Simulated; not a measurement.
# GeNH₂ (quartet): correlated methods under varied settings at distance Ge1–N2 = 2.431 Å

What do other methods and options give for GeNH₂ (quartet) at this geometry, and how long do they take?

The runs use an electronic-structure code, Gaussian basis; the settings change from run to run.

26 further runs of the same task are left out: 20 that didn't finish, 6 set aside as unsound or not needed.

**1. The geometry**

The geometry derives from a PBE0/def2-TZVP stationary point (not a proven minimum). One bond is set to the value named and the two fragments are kept rigid. No spin-orbit coupling is included. The filled d shell of Ge may be among the frozen orbitals whatever the setting's name suggests; the logs give the count.

4 atoms, charge 0, spin multiplicity 4.

Atoms are counted from 1 here; the program's logs count them from 0.

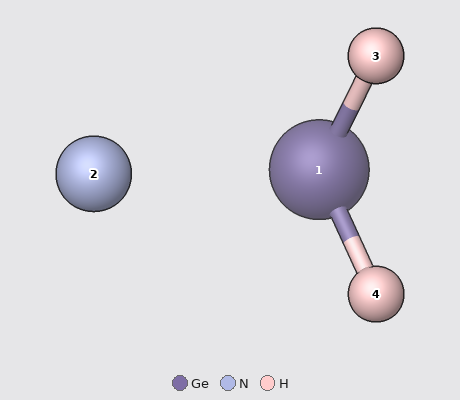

The geometry (germanium purple, nitrogen light blue, hydrogen pink); atoms are numbered from 1 in the order of the file.

Coordinates:

```
Ge   -0.03880    0.00000    0.37256
N     0.09497    0.00000   -2.05475
H     0.73819   -1.25824    0.85184
H     0.73819    1.25824    0.85184
```

**2. MP2 on ROHF/cc-pVDZ**

File in.yaml:

```yaml
crystal:
  periodic: [false, false, false]
  atoms:
    - {symbol: Ge, position_ang: [-0.038799, 0.000000, 0.372565]}
    - {symbol: N, position_ang: [0.094971, 0.000001, -2.054752]}
    - {symbol: H, position_ang: [0.738193, -1.258240, 0.851841]}
    - {symbol: H, position_ang: [0.738192, 1.258240, 0.851842]}
basis:
  gaussian: {orbitals: cc-pVDZ}
magnetization: {spin_polarized: false, initial_magnetization: 3}
correlation: {method: mp2, electrons: valence}
output: {forces: true}
```

Run with:

```
dft run in.yaml --threads 1 --pin off --events-out ev --progress --plain --max-ram 2393MiB
```

Log:

```text
Functional definition: HF
  name "HF"
  cite "Fock, Z. Phys. 61, 126 (1930) doi:10.1007/BF01340294"
  parent pbe
  exchange = exact_x
  correlation = 0
549 factors; integrals over basis functions are off by at most 1.0e-3 eV
mean field evaluation 1: about -57980.9223 eV, gradient 1.1e1 eV
mean field evaluation 2: about -57980.9344 eV, gradient 1.1e1 eV
mean field evaluation 4: about -57981.9175 eV, gradient 2.4e0 eV
mean field evaluation 8: about -57981.9538 eV, gradient 2.8e-1 eV
mean field evaluation 16: about -57981.9580 eV, gradient 1.9e-5 eV
mean field evaluation 32: about -57982.3004 eV, gradient 1.9e-5 eV
mean field evaluation 64: about -57981.9564 eV, gradient 3.1e-1 eV
mean field evaluation 96: about -57981.9510 eV, gradient 8.9e-1 eV
mean field -57982.30036774 eV, -2130.8102366996 hartree, gradient 1.6e-6 eV, S^2 3.750000; 6 other end points of the search recorded, 0 dependent functions left out
10 core orbitals not correlated: weight in the atoms' cores, before any rotation towards them, 1.000 or more for the frozen orbitals, at most 0.000 for the correlated occupied ones
reference -57982.30036774 eV, -2130.8102366996 hartree; 12, 9 occupied and 29, 32 virtual orbitals, 549 factors
second order -4.97071728 eV of doubles, -0.10688032 eV of singles
the calculation of the forces begins
Total energy: -57987.37796534 eV, -2130.9968349697 hartree
Atom 0 at    -0.038799     0.000000     0.372565 Å, force    -1.550172    -0.000000    -0.597221 eV/Å
Atom 1 at     0.094971     0.000001    -2.054752 Å, force     0.160113    -0.000000     0.289884 eV/Å
Atom 2 at     0.738193    -1.258240     0.851841 Å, force     0.695029     0.120802     0.153668 eV/Å
Atom 3 at     0.738192     1.258240     0.851842 Å, force     0.695029    -0.120801     0.153668 eV/Å
Dipole moment:     0.068181     0.000000     0.059541 e Å
```

It took 4.1 s on 1 thread of Arm Neoverse V1, shared host.

**3. CCSD/6-31G**

in.yaml: that of step 2 with these lines changed.

```diff
@@ -8,5 +8,6 @@
 basis:
-  gaussian: {orbitals: cc-pVDZ}
-magnetization: {spin_polarized: false, initial_magnetization: 3}
-correlation: {method: mp2, electrons: valence}
+  gaussian: {orbitals: 6-31G}
+magnetization: {spin_polarized: true, initial_magnetization: 3}
+hamiltonian: {xc: {name: PBE0}}
+correlation: {method: ccsd, electrons: outside_noble_gas}
 output: {forces: true}
```

Same command.

Log, shortened:

```text
Functional definition: PBE0
  name "PBE0"
  cite "Adamo & Barone, J. Chem. Phys. 110, 6158 (1999) doi:10.1063/1.478522"
  cite "Perdew, Burke & Ernzerhof, Phys. Rev. Lett. 77, 3865 (1996) doi:10.1103/PhysRevLett.77.3865"
  parent pbe
[...]
446 factors; integrals over basis functions are off by at most 4.6e-4 eV
[...]
mean field -58016.48983385 eV, -2132.0666764048 hartree, gradient 3.3e-6 eV, S^2 3.832802; 0 other end points of the search recorded, 0 dependent functions left out
15 core orbitals not correlated: weight in the atoms' cores, before any rotation towards them, 0.998 or more for the frozen orbitals, at most 0.001 for the correlated occupied ones
reference -57973.36550062 eV, -2130.4818863893 hartree; 7, 4 occupied and 20, 23 virtual orbitals, 446 factors
second order -2.75280069 eV of doubles, -0.25722734 eV of singles
cycle   1  -3.35419999 eV  change   -3.4e-1 eV  update   6.2e-2
[...]
cycle  21  -3.63104569 eV  change    3.0e-7 eV  update   5.2e-7
[...]
Total energy: -57976.99654631 eV, -2130.6153248571 hartree
Atom 0 at    -0.038799     0.000000     0.372565 Å, force    -0.615180     0.000001    -1.716171 eV/Å
Atom 1 at     0.094971     0.000001    -2.054752 Å, force    -0.062551    -0.000001     1.332043 eV/Å
Atom 2 at     0.738193    -1.258240     0.851841 Å, force     0.338866    -0.319143     0.192064 eV/Å
Atom 3 at     0.738192     1.258240     0.851842 Å, force     0.338865     0.319143     0.192064 eV/Å
Dipole moment:    -0.016842    -0.000000     0.325384 e Å
```

Wall time 5.5 s (1 thread of Arm Neoverse V1, shared host).

From the report: ⟨S²⟩ of the determinant 3.833 (pure quartet: 3.75); correlation -3.6310 eV; T1 0.016; largest double amplitude 0.11. The orbitals are Kohn-Sham ones, so correlation energy and T1 don't compare with those on Hartree-Fock orbitals.

**4. NEVPT2(3,7)/6-31G***

File in.yaml:

```yaml
crystal:
  periodic: [false, false, false]
  atoms:
    - {symbol: Ge, position_ang: [-0.038799, 0.000000, 0.372565]}
    - {symbol: N, position_ang: [0.094971, 0.000001, -2.054752]}
    - {symbol: H, position_ang: [0.738193, -1.258240, 0.851841]}
    - {symbol: H, position_ang: [0.738192, 1.258240, 0.851842]}
basis:
  gaussian: {orbitals: "6-31G*"}
magnetization: {spin_polarized: false, initial_magnetization: 3}
correlation: {method: sc_nevpt2, electrons: outside_noble_gas, active_space: {window: {electrons: 3, orbitals: 7}, states: [{multiplicity: 4, weights: [0.5, 1]}]}}
accuracy: high
```

Launched as before.

Log, shortened:

```text
Functional definition: HF
  name "HF"
  cite "Fock, Z. Phys. 61, 126 (1930) doi:10.1007/BF01340294"
  parent pbe
[...]
984 factors; integrals over basis functions are off by at most 3.9e-9 eV
[...]
mean field -57975.08484843 eV, -2130.5450712557 hartree, gradient 3.2e-8 eV, S^2 3.750000; 6 other end points of the search recorded, 0 dependent functions left out
reference -57975.08484843 eV, -2130.5450712557 hartree; 22, 19 occupied and 32, 35 virtual orbitals, 984 factors
state -57974.76356490 eV, -2130.5332643038 hartree
state -57971.07830853 eV, -2130.3978336301 hartree
state -57974.76356490 eV, -2130.5332643038 hartree; corrected -57979.42670752 eV, -2130.7046316346 hartree
state -57971.07830853 eV, -2130.3978336301 hartree; corrected -57975.90568510 eV, -2130.5752364470 hartree
Total energy: -57977.07935924 eV, -2130.6183681762 hartree
```

It took 12 s on 1 thread of Arm Neoverse V1, shared host.

From the report: 20 determinants; active occupations (of the averaged states) 1.00, 1.00, 0.66, 0.34, 0.00, 0.00, 0.00.

**5. MP2 on UHF/def2-mTZVP**

File in.yaml:

```yaml
crystal:
  periodic: [false, false, false]
  atoms:
    - {symbol: Ge, position_ang: [-0.038799, 0.000000, 0.372565]}
    - {symbol: N, position_ang: [0.094971, 0.000001, -2.054752]}
    - {symbol: H, position_ang: [0.738193, -1.258240, 0.851841]}
    - {symbol: H, position_ang: [0.738192, 1.258240, 0.851842]}
basis:
  gaussian: {orbitals: def2-mTZVP}
magnetization: {spin_polarized: true, initial_magnetization: 3}
correlation: {method: mp2, electrons: outside_noble_gas}
output: {forces: true}
```

The command is unchanged.

Log, shortened:

```text
Functional definition: HF
  name "HF"
  cite "Fock, Z. Phys. 61, 126 (1930) doi:10.1007/BF01340294"
  parent pbe
[...]
565 factors; integrals over basis functions are off by at most 5.2e-4 eV
[...]
mean field -57983.93050969 eV, -2130.8701433114 hartree, gradient 4.2e-6 eV, S^2 4.064167; 1 other end points of the search recorded, 0 dependent functions left out
15 core orbitals not correlated: weight in the atoms' cores, before any rotation towards them, 0.999 or more for the frozen orbitals, at most 0.000 for the correlated occupied ones
reference -57983.93050969 eV, -2130.8701433114 hartree; 7, 4 occupied and 39, 42 virtual orbitals, 565 factors
second order -4.20993080 eV of doubles, -0.00000000 eV of singles
[...]
Total energy: -57988.14044049 eV, -2131.0248554147 hartree
Atom 0 at    -0.038799     0.000000     0.372565 Å, force    -0.520640     0.000000    -1.664569 eV/Å
Atom 1 at     0.094971     0.000001    -2.054752 Å, force    -0.043542    -0.000001     1.426052 eV/Å
Atom 2 at     0.738193    -1.258240     0.851841 Å, force     0.282091     0.015782     0.119258 eV/Å
Atom 3 at     0.738192     1.258240     0.851842 Å, force     0.282091    -0.015782     0.119258 eV/Å
Dipole moment:    -0.015767    -0.000000     0.304882 e Å
```

Run time: 2.9 s. Hardware: 1 thread of Arm Neoverse V1, shared host.

From the report: ⟨S²⟩ of the determinant 4.064 (pure quartet: 3.75).

**6. HF/STO-3G**

in.yaml: that of step 5 with these lines changed.

```diff
@@ -8,5 +8,7 @@
 basis:
-  gaussian: {orbitals: def2-mTZVP}
-magnetization: {spin_polarized: true, initial_magnetization: 3}
-correlation: {method: mp2, electrons: outside_noble_gas}
-output: {forces: true}
+  gaussian: {orbitals: STO-3G}
+magnetization: {spin_polarized: false, initial_magnetization: 3}
+hamiltonian: {xc: hf}
+accuracy: high
+scf: {lower_state_search: off}
+output: {orbitals: {seedname: orbitals}}
```

The command is unchanged.

Log:

```text
Functional definition: HF
  name "HF"
  cite "Fock, Z. Phys. 61, 126 (1930) doi:10.1007/BF01340294"
  parent pbe
  exchange = exact_x
  correlation = 0
these checks for a lower state are left out or cut short: stability, starts, cluster_reference, orbital_swaps, neighbouring_geometries, increment
344 factors; integrals over basis functions are off by at most 1.7e-8 eV
mean field evaluation 1: about -57320.3848 eV, gradient 8.3e0 eV
mean field evaluation 2: about -57320.4073 eV, gradient 8.3e0 eV
mean field evaluation 4: about -57321.1589 eV, gradient 1.0e0 eV
mean field evaluation 8: about -57321.1763 eV, gradient 7.6e-2 eV
mean field evaluation 16: about -57321.1763 eV, gradient 2.8e-8 eV
mean field -57321.17625721 eV, -2106.5143737639 hartree, gradient 2.8e-8 eV, S^2 3.750000; 0 other end points of the search recorded, 0 dependent functions left out
reference -57321.17625721 eV, -2106.5143737639 hartree; 22, 19 occupied and 3, 6 virtual orbitals, 344 factors
Total energy: -57321.17625721 eV, -2106.5143737639 hartree
Checks for a lower state left out: stability, starts, cluster_reference, orbital_swaps, neighbouring_geometries, increment
```

Wall time 0.21 s (1 thread of Arm Neoverse V1, shared host).

**7. BCCD on ROHF/cc-pVDZ**

in.yaml: that of step 6 with these lines changed.

```diff
@@ -8,7 +8,4 @@
 basis:
-  gaussian: {orbitals: STO-3G}
+  gaussian: {orbitals: cc-pVDZ}
 magnetization: {spin_polarized: false, initial_magnetization: 3}
-hamiltonian: {xc: hf}
-accuracy: high
-scf: {lower_state_search: off}
-output: {orbitals: {seedname: orbitals}}
+correlation: {method: bccd, electrons: outside_noble_gas}
```

The command is unchanged.

Log, shortened:

```text
Functional definition: HF
  name "HF"
  cite "Fock, Z. Phys. 61, 126 (1930) doi:10.1007/BF01340294"
  parent pbe
[...]
549 factors; integrals over basis functions are off by at most 1.0e-3 eV
[...]
mean field -57982.30036774 eV, -2130.8102366996 hartree, gradient 1.6e-6 eV, S^2 3.750000; 7 other end points of the search recorded, 0 dependent functions left out
[...]
determinant -57982.30036774 eV, -2130.8102366996 hartree, with singles and doubles -57988.37665114 eV, -2131.0335359960 hartree
determinant -57981.95795124 eV, -2130.7976531254 hartree, with singles and doubles -57988.40644946 eV, -2131.0346310640 hartree
determinant -57981.90908036 eV, -2130.7958571536 hartree, with singles and doubles -57988.43126127 eV, -2131.0355428811 hartree
determinant -57979.63061469 eV, -2130.7121250847 hartree, with singles and doubles -57985.58225107 eV, -2130.9308436877 hartree
determinant -57982.30036774 eV, -2130.8102366996 hartree, with singles and doubles -57988.45020290 eV, -2131.0362389733 hartree
determinant -57981.95795124 eV, -2130.7976531254 hartree, with singles and doubles -57988.41277859 eV, -2131.0348636551 hartree
determinant -57981.90908036 eV, -2130.7958571536 hartree, with singles and doubles -57988.43354133 eV, -2131.0356266719 hartree
15 core orbitals not correlated: weight in the atoms' cores, before any rotation towards them, 1.000 or more for the frozen orbitals, at most 0.000 for the correlated occupied ones
reference -57981.95795124 eV, -2130.7976531254 hartree; 7, 4 occupied and 29, 32 virtual orbitals, 549 factors
second order -5.06867842 eV of doubles, -0.17353197 eV of singles
cycle   1  -6.48676616 eV  change   -3.2e-2 eV  update   2.5e-2
[...]
cycle  15  -6.48515909 eV  change   -1.2e-5 eV  update   1.0e-5
Total energy: -57988.44311033 eV, -2131.0359783262 hartree
```

Run time: 13 s. Hardware: 1 thread of Arm Neoverse V1, shared host.

From the report: correlation -6.4852 eV; largest double amplitude 0.09.

**8. CCSDT(Q) on UHF/6-31G**

in.yaml: that of step 7 with these lines changed.

```diff
@@ -8,4 +8,7 @@
 basis:
-  gaussian: {orbitals: cc-pVDZ}
-magnetization: {spin_polarized: false, initial_magnetization: 3}
-correlation: {method: bccd, electrons: outside_noble_gas}
+  gaussian: {orbitals: 6-31G}
+magnetization: {spin_polarized: true, initial_magnetization: 3}
+hamiltonian: {pseudopotentials: {relativity: scalar}}
+correlation: {method: ccsdt_q, electrons: outside_noble_gas}
+accuracy: high
+scf: {lower_state_search: off}
```

Same command.

Log, shortened:

```text
Functional definition: HF
  name "HF"
  cite "Fock, Z. Phys. 61, 126 (1930) doi:10.1007/BF01340294"
  parent pbe
[...]
777 factors; integrals over basis functions are off by at most 8.1e-9 eV
[...]
mean field -58447.51341138 eV, -2147.9065007206 hartree, gradient 1.2e-8 eV, S^2 4.047270; 0 other end points of the search recorded, 0 dependent functions left out
15 core orbitals not correlated: weight in the atoms' cores, before any rotation towards them, 0.998 or more for the frozen orbitals, at most 0.001 for the correlated occupied ones
reference -58447.51341138 eV, -2147.9065007206 hartree; 7, 4 occupied and 20, 23 virtual orbitals, 777 factors
second order -2.11233286 eV of doubles, -0.00000000 eV of singles
cycle   1  -2.57639879 eV  change   -4.6e-1 eV  update   7.2e-2
[...]
cycle  44  -3.15494979 eV  change  -3.6e-10 eV  update  1.9e-10
perturbative correction -0.00612629 eV, -0.0002251369 hartree
Total energy: -58450.67448745 eV, -2148.0226681236 hartree
Relativity: scalar
Checks for a lower state left out: stability, starts, cluster_reference, orbital_swaps, neighbouring_geometries, increment
```

Run time: 13 s. Hardware: 1 thread of Arm Neoverse V1, shared host.

From the report: ⟨S²⟩ of the determinant 4.047 (pure quartet: 3.75); correlation -3.1611 eV; T1 0.058; largest double amplitude 0.15.

**9. CCSD(T) on ROHF/6-31G***

File in.yaml:

```yaml
crystal:
  periodic: [false, false, false]
  atoms:
    - {symbol: Ge, position_ang: [-0.038799, 0.000000, 0.372565]}
    - {symbol: N, position_ang: [0.094971, 0.000001, -2.054752]}
    - {symbol: H, position_ang: [0.738193, -1.258240, 0.851841]}
    - {symbol: H, position_ang: [0.738192, 1.258240, 0.851842]}
basis:
  gaussian: {orbitals: "6-31G*"}
magnetization: {spin_polarized: false, initial_magnetization: 3}
correlation: {method: ccsd_t, electrons: valence}
output: {forces: true}
```

Launched as before.

Log, shortened:

```text
Functional definition: HF
  name "HF"
  cite "Fock, Z. Phys. 61, 126 (1930) doi:10.1007/BF01340294"
  parent pbe
[...]
509 factors; integrals over basis functions are off by at most 4.8e-4 eV
[...]
mean field -57975.08471240 eV, -2130.5450662568 hartree, gradient 2.6e-6 eV, S^2 3.750000; 7 other end points of the search recorded, 0 dependent functions left out
[...]
determinant -57975.08471240 eV, -2130.5450662568 hartree, with singles and doubles -57985.06161263 eV, -2130.9117105778 hartree
determinant -57974.76330886 eV, -2130.5332548946 hartree, with singles and doubles -57985.07515724 eV, -2130.9122083328 hartree
determinant -57974.70887439 eV, -2130.5312544649 hartree, with singles and doubles -57985.09723202 eV, -2130.9130195664 hartree
determinant -57972.45405329 eV, -2130.4483913176 hartree, with singles and doubles -57982.27733493 eV, -2130.8093902595 hartree
[...]
10 core orbitals not correlated: weight in the atoms' cores, before any rotation towards them, 1.000 or more for the frozen orbitals, at most 0.000 for the correlated occupied ones
reference -57974.76330886 eV, -2130.5332548946 hartree; 12, 9 occupied and 32, 35 virtual orbitals, 509 factors
second order -9.41386784 eV of doubles, -0.17570138 eV of singles
cycle   1  -10.31664894 eV  change   -1.0e-6 eV  update   3.3e-6
[...]
cycle   4  -10.31664937 eV  change   -6.6e-7 eV  update   7.8e-7
perturbative correction -0.26390023 eV, -0.0096981546 hartree
[...]
Total energy: -57985.34385846 eV, -2130.9220829208 hartree
Atom 0 at    -0.038799     0.000000     0.372565 Å, force    -0.543124     0.000001    -1.800047 eV/Å
Atom 1 at     0.094971     0.000001    -2.054752 Å, force    -0.058661    -0.000001     1.504630 eV/Å
Atom 2 at     0.738193    -1.258240     0.851841 Å, force     0.300893    -0.186737     0.147708 eV/Å
Atom 3 at     0.738192     1.258240     0.851842 Å, force     0.300893     0.186737     0.147708 eV/Å
Dipole moment:     0.018781    -0.000000     0.286012 e Å
```

It took 34 s on 1 thread of Arm Neoverse V1, shared host.

From the report: correlation -10.5805 eV; T1 0.038; largest double amplitude 0.09.

**10. CCSDT(Q) on ROHF/6-31G**

in.yaml: that of step 9 with these lines changed.

```diff
@@ -8,5 +8,4 @@
 basis:
-  gaussian: {orbitals: "6-31G*"}
+  gaussian: {orbitals: 6-31G}
 magnetization: {spin_polarized: false, initial_magnetization: 3}
-correlation: {method: ccsd_t, electrons: valence}
-output: {forces: true}
+correlation: {method: ccsdt_q, electrons: outside_noble_gas}
```

The command is unchanged.

Log, shortened:

```text
Functional definition: HF
  name "HF"
  cite "Fock, Z. Phys. 61, 126 (1930) doi:10.1007/BF01340294"
  parent pbe
[...]
774 factors; integrals over basis functions are off by at most 8.1e-8 eV
[...]
mean field -57973.49012348 eV, -2130.4864661951 hartree, gradient 2.2e-6 eV, S^2 3.750000; 8 other end points of the search recorded, 0 dependent functions left out
[...]
determinant -57973.49012348 eV, -2130.4864661951 hartree, with singles and doubles -57976.97097545 eV, -2130.6143851455 hartree
determinant -57973.08453691 eV, -2130.4715611633 hartree, with singles and doubles -57977.06155742 eV, -2130.6177139716 hartree
determinant -57973.05843456 eV, -2130.4706019197 hartree, with singles and doubles -57977.06292960 eV, -2130.6177643983 hartree
determinant -57971.15609381 eV, -2130.4006921866 hartree, with singles and doubles -57975.44031227 eV, -2130.5581343112 hartree
[...]
determinant -57973.49012348 eV, -2130.4864661951 hartree, with singles and doubles -57977.07656505 eV, -2130.6182654917 hartree
determinant -57973.08453691 eV, -2130.4715611633 hartree, with singles and doubles -57977.06538463 eV, -2130.6178546189 hartree
determinant -57973.05843456 eV, -2130.4706019197 hartree, with singles and doubles -57977.07094386 eV, -2130.6180589166 hartree
15 core orbitals not correlated: weight in the atoms' cores, before any rotation towards them, 0.998 or more for the frozen orbitals, at most 0.001 for the correlated occupied ones
reference -57973.08453691 eV, -2130.4715611633 hartree; 7, 4 occupied and 20, 23 virtual orbitals, 774 factors
second order -2.93314074 eV of doubles, -0.11397376 eV of singles
cycle   1  -3.57045652 eV  change   -5.1e-1 eV  update   8.8e-2
[...]
cycle  29  -4.10238741 eV  change    5.1e-7 eV  update   9.4e-7
perturbative correction -0.00895664 eV, -0.0003291504 hartree
Total energy: -57977.19588095 eV, -2130.6226502702 hartree
```

Wall time 22 s (1 thread of Arm Neoverse V1, shared host).

From the report: correlation -4.1113 eV; T1 0.045; largest double amplitude 0.11.

**11. All runs side by side**

Where basis and cores are those of an earlier RCCSDT(Q)/cc-pVDZ run (-57988.6696 eV), and the state is the same kind, the miss against it is given.

| level | correlated | functions | energy (eV) | from RCCSDT(Q) (meV) | time |
| --- | --- | --- | --- | --- | --- |
| MP2 on ROHF/cc-pVDZ | valence | 51 | -57987.3780 |  | 4.1 s |
| CCSD/6-31G (on PBE0 orbitals) | outside noble gas | 42 | -57976.9965 |  | 5.5 s |
| NEVPT2(3,7)/6-31G* (mean of several states) | outside noble gas | 54 | -57977.0794 |  | 12 s |
| MP2 on UHF/def2-mTZVP | outside noble gas | 61 | -57988.1404 |  | 2.9 s |
| HF/STO-3G |  | 25 | -57321.1763 |  | 0.21 s |
| BCCD on ROHF/cc-pVDZ | outside noble gas | 51 | -57988.4431 | 226.4 | 13 s |
| CCSDT(Q) on UHF/6-31G (relativity set) | outside noble gas | 42 | -58450.6745 |  | 13 s |
| CCSD(T) on ROHF/6-31G* | valence | 54 | -57985.3439 |  | 34 s |
| CCSDT(Q) on ROHF/6-31G | outside noble gas | 42 | -57977.1959 |  | 22 s |

**12. What came out**

```
quantity                         value
    runs                             9
quickest             HF/STO-3G, 0.21 s
 slowest  CCSD(T) on ROHF/6-31G*, 34 s
```

**Reading.** Total energies in different bases, with other cores or another treatment of relativity can't be set against each other. CCSD(T) on ROHF/6-31G* took 162 times as long as HF/STO-3G; the jobs differ in more than the method.
